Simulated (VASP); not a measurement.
# The band structure of WSe₂ by rev-vdW-DF2 and TB-mBJ

WSe₂ in the hexagonal space group P6₃/mmc, a = 3.298 Å and c = 13.077 Å. The same cell and path were run with rev-vdW-DF2 and TB-mBJ in VASP. Each set has its zero at its own valence-band top.

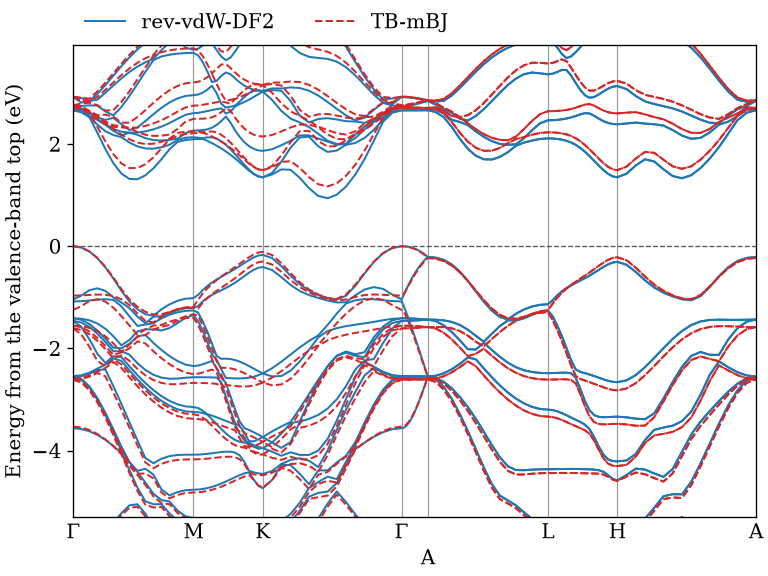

| functional | gap on the path (eV) | smallest vertical gap (eV) | valence top | conduction bottom |
| --- | --- | --- | --- | --- |
| rev-vdW-DF2 | 0.94 | 1.52 | Γ | between K and Γ (about 47 % of the way from K) |
| TB-mBJ | 1.17 | 1.60 | Γ | between K and Γ (about 47 % of the way from K) |

TB-mBJ gives the widest gap on this path, 1.17 eV, and rev-vdW-DF2 the narrowest, 0.94 eV: 0.23 eV apart. Both band edges stay at the same points. The run leaves out spin–orbit coupling, which for W splits and shifts bands noticeably.

Unless a measurement is named, the values are calculated.

Wall times of the underlying runs (VASP, SCF and bands, WSe2, 6 atoms, k-mesh 8×8×2, cutoff 400 eV), all on 4 MPI ranks of AMD EPYC 9R14 (Zen 4), shared host:

| level | wall time |
| --- | --- |
| rev-vdW-DF2 | 1.7 min |
| TB-mBJ | 1.9 min |
